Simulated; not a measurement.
# Bands of WS₂ along high-symmetry lines, by element

WS₂, hexagonal, space group P6₃/mmc (No. 194); a = 3.153 Å and c = 12.323 Å. A PBE calculation by the program (a plane-wave cutoff of 420 eV and 12 × 12 × 4 k-points). The size of the dots shows how much of each state lies on each element, as shares of the weight projected on atoms.

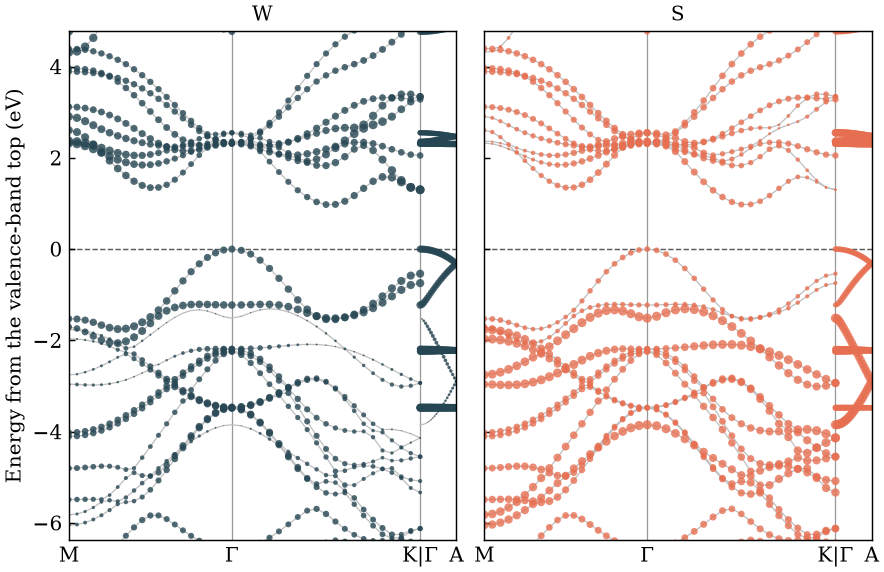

At the valence-band top, at Γ, 61 % of the weight lies on W and 39 % on S. At the conduction-band bottom, between K and Γ (about 50 % of the way from K), 55 % of the weight lies on W and 45 % on S. On the lines shown, the highest filled state is at Γ, the lowest empty one between K and Γ (about 50 % of the way from K). The gap between them is 0.98 eV and indirect; the smallest vertical gap is 1.84 eV, at K. Gaps from PBE tend to fall short of measured ones, often by a third or more. No spin–orbit coupling is included, which for W changes the bands noticeably.

The run (SCF and bands, PBE, WS2, 6 atoms, k-mesh 12×12×4, cutoff 420 eV) took 6.6 s on 4 threads of Arm Neoverse V1, shared host.
